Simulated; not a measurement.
# Structure: MgPSe₃ monolayer

MgPSe₃ monolayer; a = 6.454 Å in the plane. Cell and atoms were relaxed with PBE.

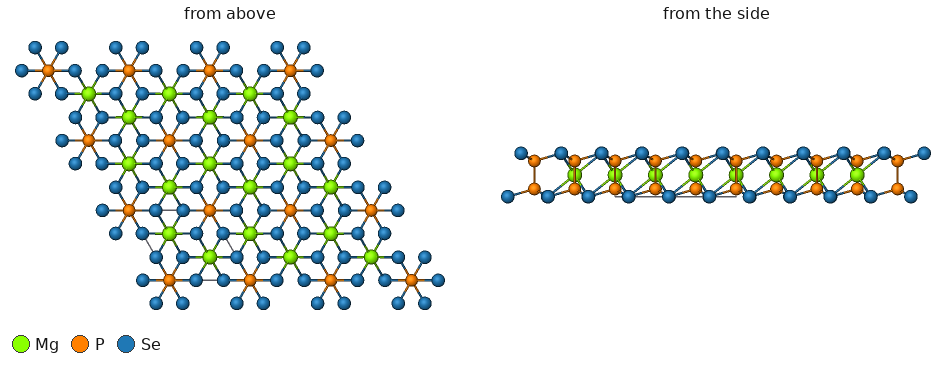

From bottom to top the planes hold Se, P, Mg, P, Se, and the layer measures 3.47 Å from the lowest to the highest nuclei. Around each Mg lie six Se, at the corners of an octahedron, 2.77 Å away. Around each P lie three Se and one P, at the corners of a tetrahedron, 2.22–2.24 Å away. Seen from above, the upper and lower neighbours of Mg show at different places, turned by about 60°, which tells the octahedron from a prism.

The run (cell relaxation, PBE, MgPSe3, 10 atoms, k-mesh 6×6×1, cutoff 420 eV) took 75 s on 4 threads of Intel Xeon Platinum 8175M at 2.50GHz (Skylake/Cascade Lake), shared host.
